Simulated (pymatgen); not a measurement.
# Simulated neutron powder pattern of PrPt₂B₂C

PrPt₂B₂C, tetragonal, space group I4/mmm (No. 139); a = 3.874 Å and c = 10.807 Å (computed by DFT). The neutron powder pattern was calculated from the crystal structure from 0° to 80° for neutrons of 2.41 Å (kinematic theory, the nuclei alone scatter, the atoms at rest). Lines under 1 % of the strongest are left out. Each line is drawn as a peak 0.25° wide.

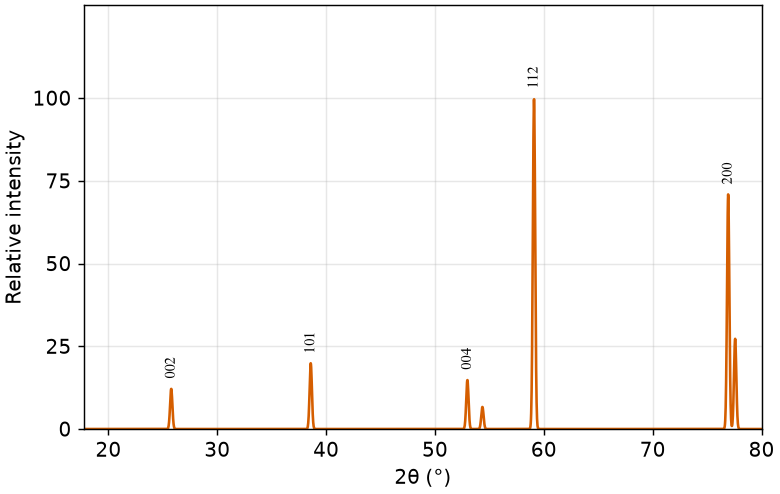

The strongest line is (112) at 2θ = 59.10°, which by Bragg's law belongs to a spacing of 2.443 Å. The next strongest, (200) at 76.93°, reaches 71 % of it. The lines (002) and (004) are orders of reflection by the same planes, stacked along the long c axis. The first line, (002) at 25.77°, comes from the widest-spaced planes that reflect noticeably, 5.404 Å apart.

The run (pymatgen, neutron powder pattern, PrB2Pt2C) took 1.3 s on 1 thread of Arm Neoverse V2, shared host.
